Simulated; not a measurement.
## GeSi: single-point calculation

- system: GeSi (P6₃mc, 4 atoms in the cell)
- method: DFT PBE, scalar-relativistic, plane waves, PAW, no spin polarisation

The structure derives from a Materials Project entry.

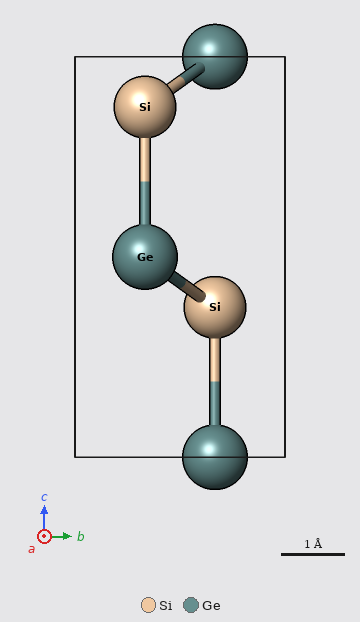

Fig. 1: The structure as given in the input (ball-and-stick view of the cell of the calculation, along the a axis).

**Summary**

```csv
quantity,value
outcome,converged
space group (tolerance 0.01 Å),P6₃mc (186)
electrons treated,36
free energy,−9861.1195 eV
Fermi energy,7.923 eV
gap on the k-point mesh,0.45 eV
pressure,2.33 GPa
largest force (length of the vector),0.016 eV/Å
hardware,"1 thread of Intel Xeon @ 2.70GHz, 189 GiB of memory available, shared host"
wall time,7.6 s
peak memory,0.4 GiB
```

**Remarks**

The program warns: the cutoff is below the recommended one.

**Input file**
```yaml
crystal:
  lattice:
    - [3.9044512986, 0.0, 0.0]
    - [-1.9522256493, 3.3813540124, 0.0]
    - [0.0, 0.0, 6.450783]
  atoms:
    - { symbol: Si, position: [0.6666666667, 0.3333333333, 0.874607] }
    - { symbol: Si, position: [0.3333333333, 0.6666666667, 0.374607] }
    - { symbol: Ge, position: [0.6666666667, 0.3333333333, 0.500392] }
    - { symbol: Ge, position: [0.3333333333, 0.6666666667, 0.000392] }
basis:
  ecutwfc: 300.0
kpoints:
  mp_grid: { grid: [12, 12, 6] }
hamiltonian:
  xc: pbe
scf:
  occupations: { method: gaussian, width: 0.05 }
output:
  forces: true
  stress: true
  eigenvalues: true
```

Command:
```bash
dft run input.yaml --threads 1 --pin off --max-ram 2560MiB --backend cpu --events-out ev --progress --plain --runs-dir out
```

**The program's output**
```
Warning: basis.ecutwfc = 300 eV is below the records' recommended 420 eV, and the density's cutoff is lower with it unless basis.ecutrho_ratio is high enough to keep the records' density cutoff: compare with a run at a higher cutoff
Engine: dft, x86_64-unknown-linux-gnu
Pseudopotentials: kind: paw
Pseudopotential: Si, paw, valence charge 4, recommended cutoff 420 eV (normal), Si.paw
Pseudopotential: Ge, paw, valence charge 14, recommended cutoff 420 eV (normal), Ge.paw
Functional definition: PBE
  parameter kappa = 0.804
  parameter beta = 0.06672455060314922
  exchange = pbe_x(kappa = kappa, mu = beta*pi^2/3)
  correlation = pbe_c(beta = beta)
Crystal: 4 atoms, lattice volume = 85.165 Å³
Basis set: ecut = 300 eV, 1003 PW (Γ), exchange–correlation on 48×48×80 points (8 copies of the dense FFT grid, shifted against one another)
Bands: 22, of which v1, the nominal top of the filled ones, is band 18 counted from 1 (17 counted from 0)
Symmetry: 12 space group operations
Space group: P63mc (ITA 186), of the structure as read, at distance tolerance 4.4e-5 Å
k-points: 76 of 864 (time reversal used)
Non-local potential: Si, projectors of the file, l = 0: 2, l = 1: 2, l = 2: 2
Non-local potential: Ge, projectors of the file, l = 0: 2, l = 1: 2, l = 2: 3, l = 3: 1
PAW form: soft (Blöchl's): semilocal exchange-correlation on the pseudo side does not see the compensation charge
PAW one-centre angular grid: Si, 110 points (default); XC on 64 Gauss nodes
PAW one-centre angular grid: Ge, 590 points (default); XC on 64 Gauss nodes
Initial density: superposition of atomic densities (neutral atoms: chi_scale 0, normalization atom), corrected by the library's trained network
Initial wavefunctions: pseudopotential atomic-orbital guess
Functional: x = pbe(κ = 0.804, μ = 0.2195149727645171), c = pbe(β = 0.06672455060314922)
SCF iter   1: F=—  HF=-9861.128506 eV  |F-HF|=—  |Δ(HF+E_count)|=         —  Δρ=1.56e-3  dr2=1.46e-3  ethr=1.77e-3  ⟨swp⟩=5.6  Hψ=7770  notcnv=0
preconditioner: auto → Resta (q_TF=auto, 2.364 Å⁻¹)  ε∞=5.0  [insulator: Δε(μ)=0.450 eV  Ē_g=8.083 eV  σ=0.050 eV  W_gap=1.00  n_scr=22 (ndim 8)  ℏωp=16.1 eV  f_vac=0.017  D(μ)=0.00/eV (n_scr^D=0)  ε∞_Penn≈5.0]
SCF iter   2: F=—  HF=-9861.119297 eV  |F-HF|=—  |Δ(HF+E_count)|=   9.21e-3  Δρ=1.53e-3  dr2=1.19e-3  ethr=4.05e-6  ⟨swp⟩=2.0  Hψ=3898  notcnv=0
SCF iter   3: F=—  HF=-9861.119454 eV  |F-HF|=—  |Δ(HF+E_count)|=   1.57e-4  Δρ=7.20e-4  dr2=2.58e-4  ethr=3.29e-6  ⟨swp⟩=2.0  Hψ=2276  notcnv=0
SCF iter   4: F=—  HF=-9861.119434 eV  |F-HF|=—  |Δ(HF+E_count)|=   1.97e-5  Δρ=8.28e-5  dr2=6.02e-6  ethr=7.16e-7  ⟨swp⟩=2.0  Hψ=2045  notcnv=0
SCF iter   5: F=—  HF=-9861.119482 eV  |F-HF|=—  |Δ(HF+E_count)|=   4.78e-5  Δρ=2.63e-5  dr2=6.90e-7  ethr=1.67e-8  ⟨swp⟩=2.0  Hψ=3001  notcnv=0
SCF iter   6: F=-9861.119483 eV  HF=-9861.119483 eV  |F-HF|=1.53e-8  |Δ(HF+E_count)|=   9.23e-7  Δρ=7.49e-6  dr2=4.28e-8  ethr=2.78e-10  ⟨swp⟩=3.1  Hψ=6847  notcnv=0
SCF 1 converged in 6 iterations: F = -9861.119483 eV  dr2 = 4.28e-8
  greatest PAW one-centre occupation: 0.997 electrons in one spin orbital (limit 2), on the Ge atom at site 3 (counted from 0), in its partial waves of l = 2
SCF converged after 6 iterations
Free energy (F): -9861.119483 eV
Harris-Foulkes:  -9861.119483 eV  (|F-HF|=1.53e-8)
Internal energy: -9861.119483 eV  (E = F + TS)
E sigma→0 (E₀):  -9861.119483 eV
Fermi energy:    7.923249 eV
--- Per-component energies (eV) ---
  E_band       = -306.298674
  E_kinetic    = 303.547247
  E_local      = -5305.313686  (includes V_loc(G=0)·N_el)
  E_nonlocal   = 896.947122
  E_hartree    = 2333.666781
  E_xc         = -261.443869
  E_vxc        = -222.685395  (∫ρ·V_xc dr)
  E_paw        = -5072.437831  (= ΣΔE_a)
  E_vpaw       = -646.120000  (= ΣTr[D̂ρ^β])
  E_aug_tail   = -0.016601  (compensation charges beyond the density's cutoff)
  E_ewald      = -2756.068646
  E_smearing   = -0.000000  (= −TS)
  E_closure    = -0.000000  (closes the sum)
  Σ components = -9861.119483   (vs F -9861.119483, Δ=0.00e0)
--- Forces (eV/Å), atoms counted from 1 ---
  atom   1  Si    -0.00000000    -0.00000000    -0.01644595
  atom   2  Si     0.00000000     0.00000000    -0.01644595
  atom   3  Ge     0.00000000    -0.00000000     0.01642445
  atom   4  Ge     0.00000000     0.00000000     0.01642445
  max |Σ_I F_I| component: 4.30e-5 eV/Å
--- Stress (GPa, compression-positive) ---
        2.350329       0.000000       0.000000
       -0.000000       2.350329       0.000000
        0.000000       0.000000       2.289035
  P = ⅓ Tr σ = 2.3299 GPa (23.299 kbar)
--- Band table (eV; the first three rows and the last of 76) ---
  k-point 0: bands = ["-17.0343", "-17.0330", "-17.0287", "-17.0287", "-17.0281", "-17.0281", "-17.0044", "-17.0044", "-16.9957", "-16.9957", "-4.9265", "-2.7824", "0.2500", "6.1299", "6.1299", "7.3958", "7.6998", "7.6998", "8.1635", "9.1885", "9.7684", "9.7684"]
  k-point 1: bands = ["-17.0384", "-17.0323", "-17.0306", "-17.0306", "-17.0303", "-17.0303", "-17.0063", "-17.0063", "-16.9985", "-16.9985", "-4.8403", "-3.0684", "0.7073", "6.2015", "6.2015", "6.3069", "7.5252", "7.5252", "8.2544", "9.9336", "9.9336", "9.9453"]
  k-point 2: bands = ["-17.0376", "-17.0313", "-17.0313", "-17.0305", "-17.0305", "-17.0296", "-17.0054", "-17.0054", "-17.0006", "-17.0006", "-4.5834", "-3.6288", "1.7796", "4.7020", "6.4125", "6.4125", "7.1435", "7.1435", "8.5219", "9.4983", "10.3224", "10.3224"]
  k-point 75: bands = ["-17.0352", "-17.0352", "-17.0245", "-17.0245", "-17.0230", "-17.0230", "-17.0029", "-17.0029", "-17.0025", "-17.0025", "-1.7284", "-1.7284", "-0.0600", "-0.0600", "3.2227", "3.2227", "5.6104", "5.6104", "9.0975", "9.0975", "11.5096", "11.5096"]
```
